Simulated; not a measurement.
# BaWO₄: Seebeck coefficient, conductivity and power factor with electrons

BaWO₄ in the tetragonal space group I4₁/a, a = 5.667 Å and c = 12.739 Å, at 600 K. The bands were computed in the unnamed code with PBEsol and spin–orbit coupling on 8 × 8 × 8 k-points. The Boltzmann equation is solved for rigid bands with a constant relaxation time τ.

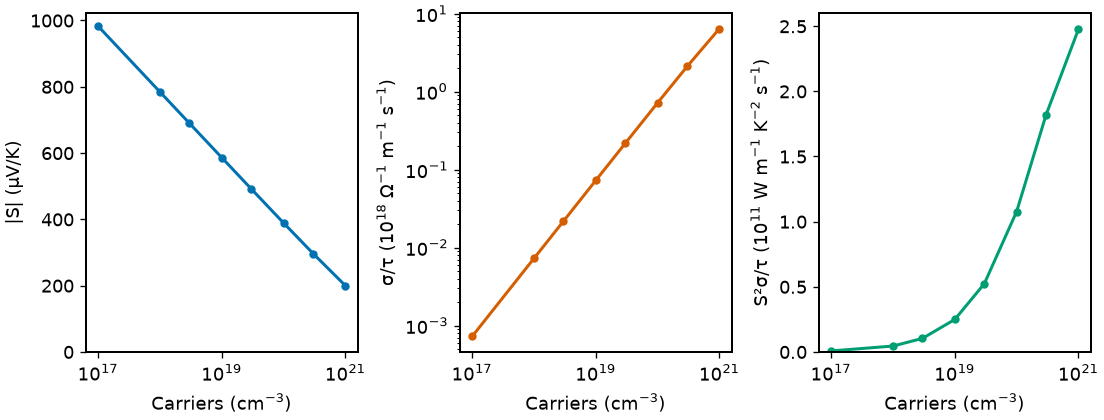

|S| falls with doping while the conductivity rises, so their combination S²σ has a best doping. Here S²σ/τ still rises at 10²¹ cm⁻³, the heaviest doping shown, where |S| is 200 µV/K. To turn this into a power factor one needs τ, which these bands don't give: with τ = 10 fs it would be 25 µW cm⁻¹ K⁻². A crystal with so wide a gap can hardly be doped like this; the curves show what its bands alone would give.

Wall times in the study that this comes from, which may hold more runs than are used here (unnamed code, BaWO4, 12 atoms, cutoff 420 eV), all on 4 threads of Intel Xeon at 2.50GHz (Skylake/Cascade Lake), shared host:

| run | level | k-mesh | dense mesh | runs | wall time |
| --- | --- | --- | --- | --- | --- |
| SCF | PBEsol | 4×4×4 | – | 1 | 21 s |
| relaxation of atoms | PBEsol | 6×6×6 | – | 1 | 3 min |
| SCF | PBEsol, spin-orbit | 6×6×6 | – | 1 | 4 min |
| SCF, dense-mesh levels and bands, from a saved state | PBEsol, spin-orbit | 6×6×6 | 8×8×8 | 1 | 15 min |
| SCF and states at listed k-points, from a saved state | PBEsol, spin-orbit | 6×6×6 | – | 3 | 6.5 to 24 min each |

Each time is that of one step. Some steps read the files of earlier runs, which need not all be listed here.
